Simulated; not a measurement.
# Collinear magnetic orders of HoNi2B2C, part 2 of 3

Does HoNi2B2C prefer parallel or opposed moments?

Plane-wave spin-polarised DFT; first run at PBEsol with U = 6 eV on Ho f; each input names its own settings.

So far, largest site moment (μB): step 2 (order 1, typed as ferro +++) 3.98.

In doubt: a part-filled 4f shell, where there is one, can sit in one of many states, so energies may not be the lowest and differences between runs may mislead.

**4. Run 3 (antiferro q=(0,0,1/2) +−+−+−)**

Level of this step: PBEsol with U = 6 eV on Ho f; plane-wave spin-polarised DFT, collinear, default PAW files, self-consistent single point.

A self-consistent run from these starting moments shows which magnetic state they lead to.

The shells start from the occupation matrices of the lowest run so far, in the hope that the orders share one orbital state.

This order needs a doubled cell of 12 atoms.

File input.yaml:

```yaml
crystal:
  lattice:
    - [-1.764932, 1.764932, 5.191468]
    - [1.764932, -1.764932, 5.191468]
    - [3.529864, 3.529864, -10.382936]
  atoms:
    - { symbol: Ho, position: [0.0, 0.0, 0.0], spin: 4.0 }
    - { symbol: Ho, position: [0.0, 0.0, 0.5], spin: -4.0 }
    - { symbol: Ni, position: [0.75, 0.25, 0.25], spin: 1.0 }
    - { symbol: Ni, position: [0.75, 0.25, 0.75], spin: -1.0 }
    - { symbol: Ni, position: [0.25, 0.75, 0.25], spin: 1.0 }
    - { symbol: Ni, position: [0.25, 0.75, 0.75], spin: -1.0 }
    - { symbol: B, position: [0.356481, 0.356481, 0.0] }
    - { symbol: B, position: [0.356481, 0.356481, 0.5] }
    - { symbol: B, position: [0.643519, 0.643519, 0.0] }
    - { symbol: B, position: [0.643519, 0.643519, 0.5] }
    - { symbol: C, position: [0.5, 0.5, 0.0] }
    - { symbol: C, position: [0.5, 0.5, 0.5] }
magnetization:
  spin_polarized: true
kpoints:
  mp_grid: { grid: [18, 18, 9] }
hamiltonian:
  xc: pbesol
  hubbard:
    occupation_matrices:
      a0_more:
        matrix:
          - [0.9966, 0.0, 0.0, 0.0, -0.0003, 0.0, 0.0]
          - [0.0, 0.9966, -0.0002, 0.0, 0.0, -0.0004, 0.0001]
          - [0.0, -0.0002, 0.9966, 0.0, 0.0, -0.0001, 0.0004]
          - [0.0, 0.0, 0.0, 0.9964, 0.0, 0.0, 0.0]
          - [-0.0003, 0.0, 0.0, 0.0, 0.9969, 0.0, 0.0]
          - [0.0, -0.0004, -0.0001, 0.0, 0.0, 0.9966, -0.0002]
          - [0.0, 0.0001, 0.0004, 0.0, 0.0, -0.0002, 0.9966]
      a0_less:
        matrix:
          - [0.2167, 0.0, 0.0, 0.0, -0.4059, 0.0, 0.0]
          - [0.0, 0.5818, -0.3842, 0.0, 0.0, -0.2753, 0.1028]
          - [0.0, -0.3842, 0.5818, 0.0, 0.0, -0.1028, 0.2753]
          - [0.0, 0.0, 0.0, 0.0067, 0.0, 0.0, 0.0]
          - [-0.4059, 0.0, 0.0, 0.0, 0.7869, 0.0, 0.0]
          - [0.0, -0.2753, -0.1028, 0.0, 0.0, 0.4329, -0.3862]
          - [0.0, 0.1028, 0.2753, 0.0, 0.0, -0.3862, 0.4329]
    sites:
      - { site: 0, l: f, u_eff: 6.0, starting_ns: [{ spin: up, occupation_matrix: a0_more }, { spin: down, occupation_matrix: a0_less }] }
      - { site: 1, l: f, u_eff: 6.0, starting_ns: [{ spin: up, occupation_matrix: a0_less }, { spin: down, occupation_matrix: a0_more }] }
scf:
  occupations: { method: fermi_dirac, width: 0.1 }
  lower_state_search: "off"
checkpoint:
  write: ground.run
  compress: false
  write_wavefunctions: false
  write_every: 100000
```

Run with:

```console
dft run input.yaml --threads 8 --pin off --max-ram 15360MiB --backend cpu --events-out ev --progress --plain --runs-dir out
```

Numbers of over 12 decimals in the logs are rounded to 6 here.

Output:

```text
[...]
Crystal: 12 atoms, lattice volume = 129.371 Å³
Basis set: ecut = 420 eV, 2573 PW (Γ), FFT grids on a1+a2+a3, a2, −a1+a2
Bands: 88, of which v1, the nominal top of the filled ones, is band 67 counted from 1 (66 counted from 0)
Symmetry: 4 space group operations
[...]
k-points: 455 of 2916 (time reversal used)
[...]
--- Specified on-site occupations, and those of the state reported ---
  electrons in the specified blocks: 20.0320 specified, 20.0325 found
  site 1 (l=f) ↑: largest change of an orbital's occupation 0.0006; electrons 3.0397 specified, 3.0400 found; spectral distance 0.0003
  site 0 (l=f) ↓: largest change of an orbital's occupation 0.0006; electrons 3.0397 specified, 3.0400 found; spectral distance 0.0003
[...]
Occupation matrices written to <dir>
[key lines of the parts left out:]
SCF converged after 17 iterations
Magnetization: 0.0000 μB (67.0000 up, 67.0000 down)
Free energy (F): -46744.644236 eV
Fermi energy:    15.690644 eV
```

Elapsed: 2.9 min, on 8 threads of Arm Neoverse V1, shared host; peak memory 6.8 GiB; 23 min of CPU time.

Site moment by atom:

| atom | site moment (μB) |
| --- | --- |
| Ho1 | 3.97 |
| Ho2 | -3.97 |
| Ni3 | 0.00 |
| Ni4 | 0.00 |
| Ni5 | 0.00 |
| Ni6 | 0.00 |
| B7 | 0.00 |
| B8 | 0.00 |
| B9 | 0.00 |
| B10 | 0.00 |
| C11 | 0.00 |
| C12 | 0.00 |

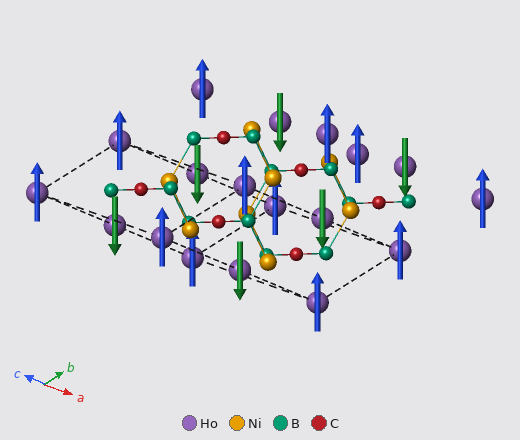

Site moment as arrows, the longest 3.97 μB. Up and down stand for the sign. Arrows give size and sign along the axis of quantisation, drawn up and down the page. The two directions have two colours. 1×2×1 cells are drawn. Some periodic images of atoms are drawn too.

The run ends antiferromagnetic, with moments up to 3.97 μB; some typed moments fell under 0.15 μB, 0.0837 meV an atom above the first run in free energy.

**5. Order 4, typed as antiferro q=(0,0,1/2) +−+−−+**

The shells start from the occupation matrices of the lowest run so far, in the hope that the orders share one orbital state.

The cell is doubled to 12 atoms to hold this order.

Edit input.yaml of step 4 so:

```diff
@@ -10,4 +10,4 @@
     - { symbol: Ni, position: [0.75, 0.25, 0.75], spin: -1.0 }
-    - { symbol: Ni, position: [0.25, 0.75, 0.25], spin: 1.0 }
-    - { symbol: Ni, position: [0.25, 0.75, 0.75], spin: -1.0 }
+    - { symbol: Ni, position: [0.25, 0.75, 0.25], spin: -1.0 }
+    - { symbol: Ni, position: [0.25, 0.75, 0.75], spin: 1.0 }
     - { symbol: B, position: [0.356481, 0.356481, 0.0] }
```

Output:

```text
[...]
Crystal: 12 atoms, lattice volume = 129.371 Å³
Basis set: ecut = 420 eV, 2573 PW (Γ), FFT grids on a1+a2+a3, a2, −a1+a2
Bands: 88, of which v1, the nominal top of the filled ones, is band 67 counted from 1 (66 counted from 0)
Symmetry: 4 space group operations
[...]
k-points: 820 of 2916
[...]
Starting moments: Σ|m| = 12 μB on 6 of 12 sites
[...]
Free energy (F): -46744.644236 eV
[...]
Internal energy: -46744.467947 eV  (E = F + TS)
E sigma→0 (E₀):  -46744.556091 eV
Entropy (-TS):   -0.176289 eV (-14.691 meV/atom)
Fermi energy:    15.690623 eV
[...]
--- Specified on-site occupations, and those of the state reported ---
  electrons in the specified blocks: 20.0320 specified, 20.0325 found
[...]
Occupation matrices written to <dir>
[key lines of the parts left out:]
SCF converged after 17 iterations
Magnetization: 0.0000 μB (67.0000 up, 67.0000 down)
```

Wall time 2.7 min (8 threads); peak memory 12 GiB; 22 min of CPU time.

The run ends antiferromagnetic, with moments up to 3.97 μB; some typed moments fell under 0.15 μB, 0.0837 meV an atom above the first run in free energy.

**6. Order 5, typed as antiferro q=(1/2,1/2,1/2) +−+−+−**

To compare like with like, the orbital state of the lowest run so far is carried over.

This order needs a doubled cell of 12 atoms.

This run holds the same structure in another cell (a 5.760 → 11.521 Å, b 5.760 → 10.383 Å, c 11.521 → 3.530 Å, α 144.3 → 90.0°, β 144.3 → 72.2°, γ 51.4 → 25.7°).

input.yaml, the sections that differ from step 5:

```yaml
crystal:
  lattice:
    - [-3.529864, 3.529864, 10.382936]
    - [0.0, 0.0, 10.382936]
    - [0.0, 3.529864, 0.0]
  atoms:
    - { symbol: Ho, position: [0.0, 0.0, 0.0], spin: 4.0 }
    - { symbol: Ho, position: [0.5, 0.0, 0.0], spin: -4.0 }
    - { symbol: Ni, position: [0.0, 0.25, 0.5], spin: 1.0 }
    - { symbol: Ni, position: [0.5, 0.25, 0.5], spin: -1.0 }
    - { symbol: Ni, position: [0.5, 0.75, 0.5], spin: 1.0 }
    - { symbol: Ni, position: [0.0, 0.75, 0.5], spin: -1.0 }
    - { symbol: B, position: [0.0, 0.356481, 0.0] }
    - { symbol: B, position: [0.5, 0.356481, 0.0] }
    - { symbol: B, position: [0.0, 0.643519, 0.0] }
    - { symbol: B, position: [0.5, 0.643519, 0.0] }
    - { symbol: C, position: [0.0, 0.5, 0.0] }
    - { symbol: C, position: [0.5, 0.5, 0.0] }
kpoints:
  mp_grid: { grid: [9, 18, 18] }
# magnetization, hamiltonian, scf, checkpoint: as in step 5
```

Output:

```text
[...]
Crystal: 12 atoms, lattice volume = 129.371 Å³
Basis set: ecut = 420 eV, 2535 PW (Γ), FFT grids on a1−a2−a3, a2, a3
Bands: 88, of which v1, the nominal top of the filled ones, is band 67 counted from 1 (66 counted from 0)
Symmetry: 4 space group operations
k-points: 455 of 2916 (time reversal used)
[...]
Free energy (F): -46744.646629 eV
[...]
Internal energy: -46744.470580 eV  (E = F + TS)
E sigma→0 (E₀):  -46744.558605 eV
Entropy (-TS):   -0.176049 eV (-14.671 meV/atom)
Fermi energy:    15.689924 eV
[...]
--- Specified on-site occupations, and those of the state reported ---
  electrons in the specified blocks: 20.0320 specified, 20.0332 found
[...]
Occupation matrices written to <dir>
[key lines of the parts left out:]
SCF converged after 17 iterations
Magnetization: 0.0000 μB (67.0000 up, 67.0000 down)
```

Wall time 3 min (8 threads); peak memory 6.8 GiB; 24 min of CPU time.

The run ends antiferromagnetic, with moments up to 3.98 μB; some typed moments fell under 0.15 μB, 0.116 meV an atom below the first run in free energy.

**7. Run 6 (antiferro q=(0,1/2,0) +−+−+−)**

The shells start from the occupation matrices of the lowest run so far, in the hope that the orders share one orbital state.

This order needs a doubled cell of 12 atoms.

This run holds the same structure in another cell (a 11.521 → 5.760 Å, b 10.383 → 11.521 Å, c 3.530 → 5.760 Å, α 90.0 → 144.3°, β 72.2 → 144.3°, γ 25.7 → 51.4°).

File input.yaml:

```yaml
crystal:
  lattice:
    - [-1.764932, 1.764932, 5.191468]
    - [3.529864, -3.529864, 10.382936]
    - [1.764932, 1.764932, -5.191468]
  atoms:
    - { symbol: Ho, position: [0.0, 0.0, 0.0], spin: 4.0 }
    - { symbol: Ho, position: [0.0, 0.5, 0.0], spin: -4.0 }
    - { symbol: Ni, position: [0.75, 0.125, 0.5], spin: 1.0 }
    - { symbol: Ni, position: [0.75, 0.625, 0.5], spin: -1.0 }
    - { symbol: Ni, position: [0.25, 0.375, 0.5], spin: 1.0 }
    - { symbol: Ni, position: [0.25, 0.875, 0.5], spin: -1.0 }
    - { symbol: B, position: [0.356481, 0.1782405, 0.0] }
    - { symbol: B, position: [0.356481, 0.6782405, 0.0] }
    - { symbol: B, position: [0.643519, 0.3217595, 0.0] }
    - { symbol: B, position: [0.643519, 0.8217595, 0.0] }
    - { symbol: C, position: [0.5, 0.25, 0.0] }
    - { symbol: C, position: [0.5, 0.75, 0.0] }
magnetization:
  spin_polarized: true
kpoints:
  mp_grid: { grid: [18, 9, 18] }
hamiltonian:
  xc: pbesol
  hubbard:
    occupation_matrices:
      a0_more:
        matrix:
          - [0.9966, 0.0, 0.0, 0.0, -0.0003, 0.0, 0.0]
          - [0.0, 0.9966, -0.0002, 0.0, 0.0, -0.0004, 0.0001]
          - [0.0, -0.0002, 0.9966, 0.0, 0.0, -0.0001, 0.0004]
          - [0.0, 0.0, 0.0, 0.9964, 0.0, 0.0, 0.0]
          - [-0.0003, 0.0, 0.0, 0.0, 0.9969, 0.0, 0.0]
          - [0.0, -0.0004, -0.0001, 0.0, 0.0, 0.9966, -0.0002]
          - [0.0, 0.0001, 0.0004, 0.0, 0.0, -0.0002, 0.9966]
      a0_less:
        matrix:
          - [0.2166, 0.0, 0.0, 0.0, -0.4058, 0.0, 0.0]
          - [0.0, 0.582, -0.3839, 0.0, 0.0, -0.2753, 0.1028]
          - [0.0, -0.3839, 0.582, 0.0, 0.0, -0.1028, 0.2753]
          - [0.0, 0.0, 0.0, 0.0068, 0.0, 0.0, 0.0]
          - [-0.4058, 0.0, 0.0, 0.0, 0.787, 0.0, 0.0]
          - [0.0, -0.2753, -0.1028, 0.0, 0.0, 0.433, -0.3861]
          - [0.0, 0.1028, 0.2753, 0.0, 0.0, -0.3861, 0.433]
    sites:
      - { site: 0, l: f, u_eff: 6.0, starting_ns: [{ spin: up, occupation_matrix: a0_more }, { spin: down, occupation_matrix: a0_less }] }
      - { site: 1, l: f, u_eff: 6.0, starting_ns: [{ spin: up, occupation_matrix: a0_less }, { spin: down, occupation_matrix: a0_more }] }
scf:
  occupations: { method: fermi_dirac, width: 0.1 }
  lower_state_search: "off"
checkpoint:
  write: ground.run
  compress: false
  write_wavefunctions: false
  write_every: 100000
```

Output:

```text
Warning: crystal.symmetry: narrowed to the stabiliser of the occupation matrices — unitary ops 2 → 1, anti-unitary 2 → 1; lowered by the specified shells (site 0, l: f), (site 1, l: f); largest admitted image defect 4.4e-16, smallest excluded 8.1e-1 — at a splitting's scale: the group the occupation matrices' own texture admits
[...]
with nothing else changed it takes a maximum of at least 15.86 GiB, with nothing to spare, and 17.45 GiB leaves up to a tenth: --max-ram 17.45GiB where that set the maximum, else more of the term that did, and with no share typed, where 17.45 GiB is over 0.88 of the host's memory or its container's limit, a share of 0.88 or more that holds the maximum too (--max-ram-frac F), where one does; The budget is ten eleventh [...]
```

Wall time 10 s (8 threads); peak memory 5.9 GiB.

The program refused the input before any cycle.

The program's message: “Error: memory limit exceeded: the `cold-start seed` phase needs 15.86 GiB against the run's memory maximum of 15.00 GiB; largest carriers: wavefunctions 9.68 GiB, hubbard atomic tables 5.39 GiB, unmod …”

The program's reason: memory limit exceeded: the `cold-start seed` phase needs 15.86 GiB against the run's memory maximum of 15.00 GiB.

**8. Start 7: ferro +++**

An open shell under U can end in several orbital states, so this order is run again from the occupation matrices of the lowest run so far.

File input.yaml:

```yaml
crystal:
  lattice:
    - [-1.764932, 1.764932, 5.191468]
    - [1.764932, -1.764932, 5.191468]
    - [1.764932, 1.764932, -5.191468]
  atoms:
    - { symbol: Ho, position: [0.0, 0.0, 0.0], spin: 4.0 }
    - { symbol: Ni, position: [0.75, 0.25, 0.5], spin: 1.0 }
    - { symbol: Ni, position: [0.25, 0.75, 0.5], spin: 1.0 }
    - { symbol: B, position: [0.356481, 0.356481, 0.0] }
    - { symbol: B, position: [0.643519, 0.643519, 0.0] }
    - { symbol: C, position: [0.5, 0.5, 0.0] }
magnetization:
  spin_polarized: true
kpoints:
  mp_grid: { grid: [18, 18, 18] }
hamiltonian:
  xc: pbesol
  hubbard:
    occupation_matrices:
      a0_more:
        matrix:
          - [0.9966, 0.0, 0.0, 0.0, -0.0003, 0.0, 0.0]
          - [0.0, 0.9966, -0.0002, 0.0, 0.0, -0.0004, 0.0001]
          - [0.0, -0.0002, 0.9966, 0.0, 0.0, -0.0001, 0.0004]
          - [0.0, 0.0, 0.0, 0.9964, 0.0, 0.0, 0.0]
          - [-0.0003, 0.0, 0.0, 0.0, 0.9969, 0.0, 0.0]
          - [0.0, -0.0004, -0.0001, 0.0, 0.0, 0.9966, -0.0002]
          - [0.0, 0.0001, 0.0004, 0.0, 0.0, -0.0002, 0.9966]
      a0_less:
        matrix:
          - [0.2166, 0.0, 0.0, 0.0, -0.4058, 0.0, 0.0]
          - [0.0, 0.582, -0.3839, 0.0, 0.0, -0.2753, 0.1028]
          - [0.0, -0.3839, 0.582, 0.0, 0.0, -0.1028, 0.2753]
          - [0.0, 0.0, 0.0, 0.0068, 0.0, 0.0, 0.0]
          - [-0.4058, 0.0, 0.0, 0.0, 0.787, 0.0, 0.0]
          - [0.0, -0.2753, -0.1028, 0.0, 0.0, 0.433, -0.3861]
          - [0.0, 0.1028, 0.2753, 0.0, 0.0, -0.3861, 0.433]
    sites:
      - { site: 0, l: f, u_eff: 6.0, starting_ns: [{ spin: up, occupation_matrix: a0_more }, { spin: down, occupation_matrix: a0_less }] }
scf:
  occupations: { method: fermi_dirac, width: 0.1 }
  lower_state_search: "off"
checkpoint:
  write: ground.run
  compress: false
  write_wavefunctions: false
  write_every: 100000
```

Output:

```text
[...]
Crystal: 6 atoms, lattice volume = 64.685 Å³
Basis set: ecut = 420 eV, 1289 PW (Γ), FFT grids on a1+a3, a2+a3, a3
Bands: 44, of which v1, the nominal top of the filled ones, is band 34 counted from 1 (33 counted from 0)
Symmetry: 8 space group operations
k-points: 865 of 5832
[...]
Starting moments: Σ|m| = 6 μB on 3 of 6 sites
[...]
Free energy (F): -23372.322620 eV
[...]
Internal energy: -23372.234518 eV  (E = F + TS)
E sigma→0 (E₀):  -23372.278569 eV
Entropy (-TS):   -0.088102 eV (-14.684 meV/atom)
Fermi energy:    15.691648 eV
[...]
--- Specified on-site occupations, and those of the state reported ---
  electrons in the specified blocks: 10.0167 specified, 10.0160 found
[...]
Occupation matrices written to <dir>
[key lines of the parts left out:]
SCF converged after 17 iterations
Magnetization: 4.0488 μB (35.5244 up, 31.4756 down)
```

Run time: 64 s. Hardware: 8 threads; peak memory 3.8 GiB; 8.2 min of CPU time.

The run ends ferromagnetic, with moments up to 3.98 μB; some typed moments fell under 0.15 μB.

It ends on the same state as the earlier run of this order.

(Part 2 of 3 ends here.)

[Logs and program files are shortened in this print: banners, set-up blocks, solver, clock and traceback lines can be left out without a mark of their own.]

[Logs are printed without paths, hosts, clocks, repeated set-up lines and the standing remarks that a program may print on its own settings, such as how far it seeks lower states.]

[Hosts, paths, dates, database ids (printed as entryN), source tags and the programs' standing remarks are cut or masked in the printed files.]

[Where a cell is said to come from a database of computed structures, the database is the Materials Project.]
